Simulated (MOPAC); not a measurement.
**C6H4O2 (p-benzoquinone) at PM6-D3**

Aim: the adiabatic ionisation energy of C6H4O2 (p-benzoquinone) at PM6-D3, from 2 runs. 

The calculation is run with MOPAC 23.2.5.

2 further runs of the same task are left out: 2 set aside as unsound or not needed.

**The experiment to reproduce.**

CRC Handbook of Chemistry and Physics quotes, for the gas at 298.15 K: heat of formation -29.4 kcal/mol.

The results are compared with them further down.

**1. The system as given**

C6H4O2: 12 atoms, total charge 0, spin state singlet. As SMILES, `O=C1C=CC(=O)C=C1`. All atoms were displaced at random from a relaxed shape. The run starts from this shape.

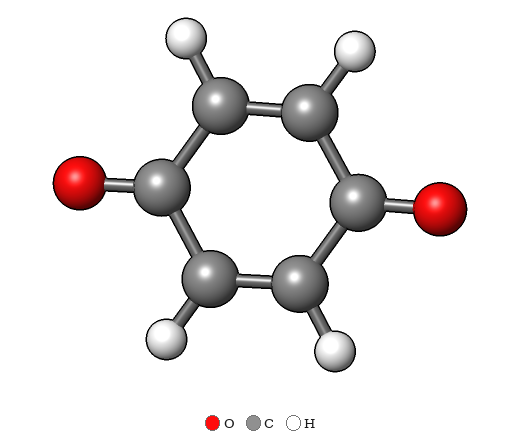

The structure, seen from a chosen angle (oxygen red, carbon grey, hydrogen white).

**2. A geometry optimisation at PM6-D3**

c6h4o2.mop

```
pm6-d3 charge=0 cycles=300 gradients bonds gnorm=0.02 disp ef aux(precision=6) threads=1


O      0.969143    -1.578860     1.914934
C      0.532895    -0.849365     1.058173
C      0.871687     0.572194     0.944784
C      0.406596     1.337415    -0.019730
C     -0.538404     0.852943    -1.039841
O     -0.972276     1.555481    -1.923496
C     -0.865036    -0.559335    -0.935487
C     -0.415551    -1.352142     0.025187
H      1.560129     0.954974     1.700722
H      0.652575     2.414922    -0.109276
H     -1.573622    -0.936908    -1.681551
H     -0.673460    -2.405982     0.121103
```

Started as:

```sh
$ mopac c6h4o2.mop
```

c6h4o2.out:

```text
MOPAC v23.2.5
PM6-D3 CALCULATION RESULTS
[...]
 *  GNORM      - EXIT WHEN GRADIENT NORM DROPS BELOW 0.020
[...]
           Empirical Formula: C6 H4 O2  =    12 atoms
      MOLECULAR POINT GROUP   :   D2h
[...]
 CYCLE:     1 TIME:   0.012 TIME LEFT:  2.00D  GRAD.:   153.841 HEAT: -26.62210
[...]
 CYCLE:    61 TIME:   0.004 TIME LEFT:  2.00D  GRAD.:     0.031 HEAT: -29.93893
[...]
     SCF FIELD WAS ACHIEVED
[...]
                              SUM =        -29.93893 KCAL/MOL = FINAL HEAT OF FORMATION
          TOTAL ENERGY            =      -1370.31670 EV
          ELECTRONIC ENERGY       =      -5256.89353 EV
          CORE-CORE REPULSION     =       3886.57683 EV
          COSMO AREA              =        134.88 SQUARE ANGSTROMS
          COSMO VOLUME            =        125.76 CUBIC ANGSTROMS
          GRADIENT NORM           =          0.03097          =       0.00894 PER ATOM
          IONIZATION POTENTIAL    =         10.592841 EV
          HOMO LUMO ENERGIES (EV) =        -10.593 -2.087
          NO. OF FILLED LEVELS    =         20
          MOLECULAR WEIGHT        =        108.0964         POINT GROUP:  D2h
[...]
                             CARTESIAN COORDINATES
   1    O        0.966296632    -1.568773061     1.932659456
   2    C        0.528673454    -0.859316810     1.057059962
   3    C        0.899355333     0.589597867     0.953072113
   4    C        0.413538261     1.373544698    -0.009919546
   5    C       -0.533956080     0.855847806    -1.049714041
   6    O       -0.976433579     1.566873733    -1.921596228
   7    C       -0.901667159    -0.593902555    -0.947885536
   8    C       -0.415526911    -1.378137488     0.014742598
   9    H        1.591222245     0.942974316     1.722779144
  10    H        0.668198826     2.432631280    -0.107118473
  11    H       -1.591868215    -0.947702364    -1.718799300
  12    H       -0.667915064    -2.437883790     0.110248209
[...]
              NET ATOMIC CHARGES AND DIPOLE CONTRIBUTIONS
  ATOM NO.   TYPE          CHARGE      No. of ELECS.   s-Pop       p-Pop
    1          O          -0.420362        6.4204     1.85402     4.56634
    2          C           0.509086        3.4909     1.10492     2.38599
    3          C          -0.232006        4.2320     1.14159     3.09042
    4          C          -0.232260        4.2323     1.14151     3.09075
    5          C           0.509143        3.4909     1.10487     2.38598
    6          O          -0.420362        6.4204     1.85402     4.56634
    7          C          -0.232094        4.2321     1.14157     3.09053
    8          C          -0.232138        4.2321     1.14152     3.09062
    9          H           0.187746        0.8123     0.81225
   10          H           0.187760        0.8122     0.81224
   11          H           0.187733        0.8123     0.81227
   12          H           0.187754        0.8122     0.81225
 DIPOLE           X         Y         Z       TOTAL
 POINT-CHG.     0.012    -0.004    -0.009     0.016
 HYBRID        -0.001     0.000     0.001     0.001
 SUM            0.011    -0.004    -0.008     0.014
[...]
 * JOB ENDED NORMALLY *
[...]
```

It took 0.3 s on 1 thread of AMD EPYC 7R43 (Zen 3), shared host.

Step by step:

| step | energy from the first frame kept (eV) | largest force (eV/Å) |
| --- | --- | --- |
| 0 | 0.0000 | 4.5063 |
| 3 | -0.1215 | 1.1852 |
| 6 | -0.1384 | 0.5129 |
| 9 | -0.1429 | 0.1025 |
| 12 | -0.1436 | 0.0750 |
| 15 | -0.1437 | 0.0202 |
| 18 | -0.1438 | 0.0102 |
| 21 | -0.1438 | 0.0124 |
| 24 | -0.1438 | 0.0081 |
| 27 | -0.1438 | 0.0029 |
| 30 | -0.1438 | 0.0014 |
| 33 | -0.1438 | 0.0011 |
| 36 | -0.1438 | 0.0015 |
| 39 | -0.1438 | 0.0022 |
| 42 | -0.1438 | 0.0024 |
| 45 | -0.1438 | 0.0009 |
| 48 | -0.1438 | 0.0011 |
| 51 | -0.1438 | 0.0022 |
| 54 | -0.1438 | 0.0018 |
| 57 | -0.1438 | 0.0021 |
| 60 | -0.1438 | 0.0008 |

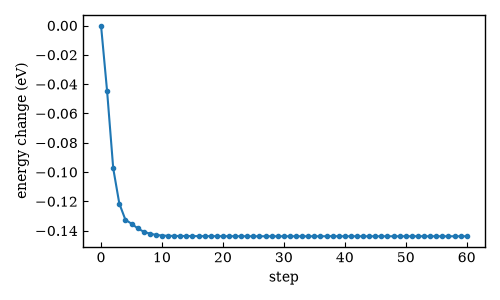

Energy along the run.

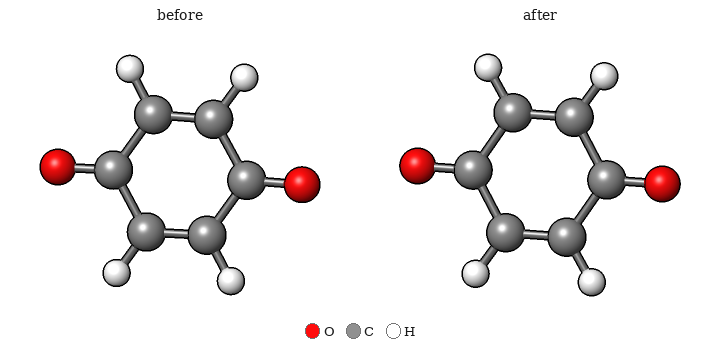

Before and after, at one scale.

After the run. Bond lengths: O1–C2 1.209 Å, C2–C3 1.499 Å, C3–C4 1.333 Å, C4–C5 1.499 Å, C5–O6 1.209 Å, C5–C7 1.499 Å, C2–C8 1.499 Å, C7–C8 1.333 Å, C3–H9 1.094 Å, C4–H10 1.094 Å, C7–H11 1.094 Å, C8–H12 1.094 Å. Some angles: O1–C2–C3 121.9°, O1–C2–C8 121.9°, C3–C2–C8 116.2°, C2–C3–C4 121.9°, C3–C4–C5 121.9°, C4–C5–O6 121.9°, C4–C5–C7 116.2°, O6–C5–C7 121.9°, C5–C7–C8 121.9°, C2–C8–C7 121.9°.

**3. The doublet cation: a structure relaxation at PM6-D3**

calc.mop

```
PM6-D3 UHF DISP CYCLES=300 CHARGE=1 GNORM=0.05 DOUBLET AUX(PRECISION=6) T=10M THREADS=1
optimise of C6H4O2

O 0.966297 1 -1.568773 1 1.932659 1
C 0.528673 1 -0.859317 1 1.057060 1
C 0.899355 1 0.589598 1 0.953072 1
C 0.413538 1 1.373545 1 -0.009920 1
C -0.533956 1 0.855848 1 -1.049714 1
O -0.976434 1 1.566874 1 -1.921596 1
C -0.901667 1 -0.593903 1 -0.947886 1
C -0.415527 1 -1.378137 1 0.014743 1
H 1.591222 1 0.942974 1 1.722779 1
H 0.668199 1 2.432631 1 -0.107118 1
H -1.591868 1 -0.947702 1 -1.718799 1
H -0.667915 1 -2.437884 1 0.110248 1
```

Started as:

```sh
$ mopac calc.mop
```

calc.out (excerpt; [...] marks lines left out):

```text
MOPAC v23.2.5
PM6-D3 CALCULATION RESULTS
[...]
 *  GNORM      - EXIT WHEN GRADIENT NORM DROPS BELOW 0.050
[...]
           Empirical Formula: C6 H4 O2  =    12 atoms
      MOLECULAR POINT GROUP   :   D2h
[...]
 CYCLE:     1 TIME:   0.027 TIME LEFT: 10.00M  GRAD.:    76.614 HEAT:  199.4338
[...]
 CYCLE:    23 TIME:   0.004 TIME LEFT: 10.00M  GRAD.:     0.040 HEAT:  197.8989
[...]
     SCF FIELD WAS ACHIEVED
[...]
                              SUM =        197.89888 KCAL/MOL = FINAL HEAT OF FORMATION
          TOTAL ENERGY            =      -1360.43692 EV
          ELECTRONIC ENERGY       =      -5238.06675 EV
          CORE-CORE REPULSION     =       3877.62982 EV
          COSMO AREA              =        134.91 SQUARE ANGSTROMS
          COSMO VOLUME            =        125.90 CUBIC ANGSTROMS
          GRADIENT NORM           =          0.04025          =       0.01162 PER ATOM
          IONIZATION POTENTIAL    =         15.210670 EV
          ALPHA SOMO LUMO (EV)    =        -15.211 -7.618
          BETA  SOMO LUMO (EV)    =        -15.322 -8.857
          NO. OF ALPHA ELECTRONS  =         20
          NO. OF BETA  ELECTRONS  =         19
          MOLECULAR WEIGHT        =        108.0964         POINT GROUP:  D2h
[...]
                             CARTESIAN COORDINATES
[...]
              NET ATOMIC CHARGES AND DIPOLE CONTRIBUTIONS
  ATOM NO.   TYPE          CHARGE      No. of ELECS.   s-Pop       p-Pop
    1          O           0.197137        5.8029     1.89788     3.90499
    2          C           0.313327        3.6867     1.15244     2.53423
    3          C          -0.216113        4.2161     1.12245     3.09366
    4          C          -0.090613        4.0906     1.16442     2.92620
    5          C           0.426330        3.5737     1.10931     2.46436
    6          O          -0.243014        6.2430     1.85666     4.38635
    7          C          -0.090401        4.0904     1.16450     2.92590
    8          C          -0.216338        4.2163     1.12238     3.09396
    9          H           0.229933        0.7701     0.77007
   10          H           0.229928        0.7701     0.77007
   11          H           0.229867        0.7701     0.77013
   12          H           0.229956        0.7700     0.77004
 DIPOLE           X         Y         Z       TOTAL
[...]
                    (S**2)  =    0.882506
[...]
 * JOB ENDED NORMALLY *
[...]
```

Wall time 0.24 s (1 thread of AMD EPYC 7R43 (Zen 3), shared host).

The path in brief:

| step | energy from the first frame kept (eV) | largest force (eV/Å) |
| --- | --- | --- |
| 0 | 0.0000 | 2.1672 |
| 1 | -0.0266 | 1.8428 |
| 2 | -0.0494 | 0.8188 |
| 3 | -0.0606 | 0.2868 |
| 4 | -0.0624 | 0.1495 |
| 5 | -0.0641 | 0.1941 |
| 6 | -0.0656 | 0.0938 |
| 7 | -0.0659 | 0.1051 |
| 8 | -0.0661 | 0.1100 |
| 9 | -0.0664 | 0.0479 |
| 10 | -0.0665 | 0.0457 |
| 11 | -0.0665 | 0.0497 |
| 12 | -0.0665 | 0.0203 |
| 13 | -0.0665 | 0.0212 |
| 14 | -0.0666 | 0.0059 |
| 15 | -0.0666 | 0.0068 |
| 16 | -0.0666 | 0.0076 |
| 17 | -0.0666 | 0.0020 |
| 18 | -0.0666 | 0.0021 |
| 19 | -0.0666 | 0.0010 |
| 20 | -0.0666 | 0.0019 |
| 21 | -0.0666 | 0.0017 |
| 22 | -0.0666 | 0.0009 |

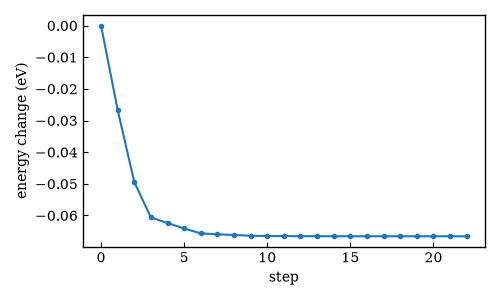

Energy along the run.

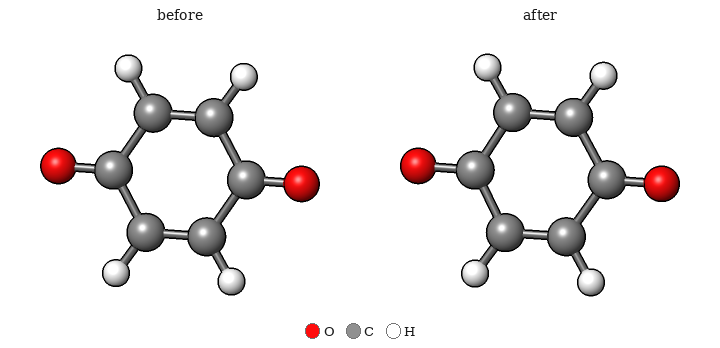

Before and after, at one scale.

After the run. Bond lengths: O1–C2 1.248 Å, C2–C3 1.482 Å, C3–C4 1.339 Å, C4–C5 1.512 Å, C5–O6 1.198 Å, C5–C7 1.512 Å, C2–C8 1.481 Å, C7–C8 1.339 Å, C3–H9 1.101 Å, C4–H10 1.107 Å, C7–H11 1.107 Å, C8–H12 1.101 Å. Some angles: O1–C2–C3 120.1°, O1–C2–C8 120.1°, C3–C2–C8 119.8°, C2–C3–C4 119.8°, C3–C4–C5 122.8°, C4–C5–O6 122.5°, C4–C5–C7 115.0°, O6–C5–C7 122.5°, C5–C7–C8 122.8°, C2–C8–C7 119.8°.

**4. Outcome**

At PM6-D3:

| quantity | value |
| --- | --- |
| run 1, PM6-D3: total energy at the end | -50.35821 Eh |
| run 1, PM6-D3: dipole moment | 0.01 D |
| run 1, PM6-D3: HOMO energy | -10.59 eV |
| run 1, PM6-D3: LUMO energy | -2.09 eV |
| run 1, PM6-D3: HOMO–LUMO gap | 8.51 eV |
| run 1, PM6-D3: dispersion energy | -9.57 kJ/mol |
| run 1, PM6-D3: heat of formation | -29.9 kcal/mol |
| doublet cation: total energy at the end | -49.99513 Eh |
| doublet cation: HOMO energy (over α and β) | -15.21 eV |
| doublet cation: LUMO energy (over α and β) | -8.86 eV |
| doublet cation: dispersion energy | -9.55 kJ/mol |
| doublet cation: heat of formation | 197.9 kcal/mol |
| doublet cation: ⟨S²⟩ | 0.883 |
| adiabatic ionisation energy (to the doublet cation, no zero-point term) | 9.880 eV |

In words: The adiabatic ionisation energy (to the doublet cation, no zero-point term) is 9.88 eV (228 kcal/mol). The optimisation (run 1, PM6-D3) took 60 steps and changed the energy by -0.144 eV. The measured heat of formation at 298 K is -29.4 kcal/mol (CRC Handbook of Chemistry and Physics); the method is off by -0.6 kcal/mol. ⟨S²⟩ (doublet cation) is 0.88 where a pure doublet has 0.75: the reference is spin-contaminated. The optimisation (doublet cation) took 22 steps and changed the energy by -0.067 eV.
